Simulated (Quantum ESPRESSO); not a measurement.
WN2 (R-3m), N K edge of atom 2, with 3 N at 1.70 Å (pyramidal, site symmetry 3m). Method: Quantum ESPRESSO XSpectra, PBE, excited-electron core hole (neutral cell), 12-atom cell with 5.8 Å between holes, 7×7×7 k points, dipole transitions, Lorentzian half width 0.3 eV up to 4 eV, rising linearly to 2.5 eV at 25 eV, without spin-orbit coupling.

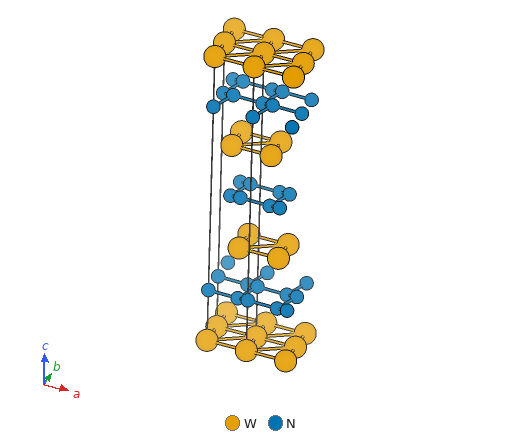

The structure (tungsten orange, nitrogen blue). Bonds to atoms that aren't drawn are left out. 2×2×1 conventional cells are drawn. Some periodic images of atoms are drawn too.

```
W N
1.0
     1.44500    0.83427    5.46667
    -1.44500    0.83427    5.46667
     0.00000   -1.66854    5.46667
W N
1 2
Direct
  0.00000 0.00000 0.00000
  0.82300 0.82300 0.82300
  0.17700 0.17700 0.17700
```

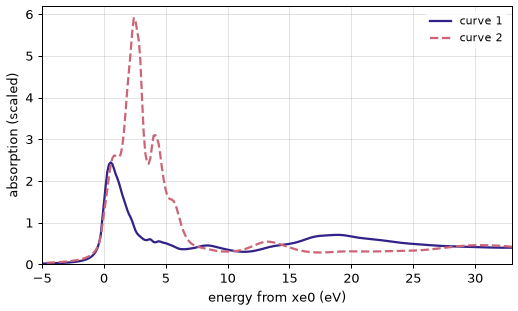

Energy from the energy zero of the input (xe0, at the border of filled and empty states); a common scale on which the isotropic spectrum has a mean of 1 over the first 20 eV.

**Question.** The curves are for the electric vector along different Cartesian axes of the cell as given, averaged over the symmetry-equivalent atoms. Which is which?

Curve 1: along z (c), main maxima 0.5 eV (2.45), 8.3 eV (0.45) and 18.8 eV (0.71). Curve 2: along x (⊥ c) (the other in-plane axis gives the same curve within 3 %), main maxima 2.4 eV (5.91), 4.2 eV (3.10) and 13.2 eV (0.55). A K edge sees empty p states on the absorber. Each direction probes the empty orbitals that point along it. The holes are only 5.8 Å apart, so the shape is probably not converged with cell size; no larger cell was run here. The structure is a published determination, not relaxed.

What the underlying runs cost (PBE, WN2, cutoff 50 Ry), on shared hosts:

| program | run | atoms | k-mesh | core hole | hardware | wall time |
| --- | --- | --- | --- | --- | --- | --- |
| Quantum ESPRESSO's pw.x | SCF | 3 | 11×11×11 | – | 4 MPI ranks of Intel Xeon Platinum 8488C (Sapphire Rapids) | 38 s |
| Quantum ESPRESSO's pw.x | SCF | 12 | 6×6×6 | XCH | 4 MPI ranks of Intel Xeon Platinum 8488C (Sapphire Rapids) | 2.2 min |
| Quantum ESPRESSO's xspectra.x | a stored spectrum broadened anew | 12 | 7×7×7 | XCH | 1 thread of Intel Xeon Platinum 8488C (Sapphire Rapids) | 10 s |

Each time is that of one step. Some steps read the files of earlier runs, which need not all be listed here.

[Banner, clock and machine lines of the logs are left out without a mark of their own.]

[Logs are printed without paths, hosts, clocks, repeated set-up lines and the standing remarks that a program may print on its own settings, such as how far it seeks lower states.]

[Hosts, paths, dates, database ids (printed as entryN), source tags and the programs' standing remarks are cut or masked in the printed files.]

[Lists of maxima count a maximum above −3 eV only where it reaches 4 % of the highest in the window and stands out from its surroundings by 2 % of it (1.5 % where it reaches 55 %); shoulders and weaker maxima are passed over, and of the rest the first, up to two pre-edge ones and the few strongest are named.]

[This study's Quantum ESPRESSO runs used version 7.5.]
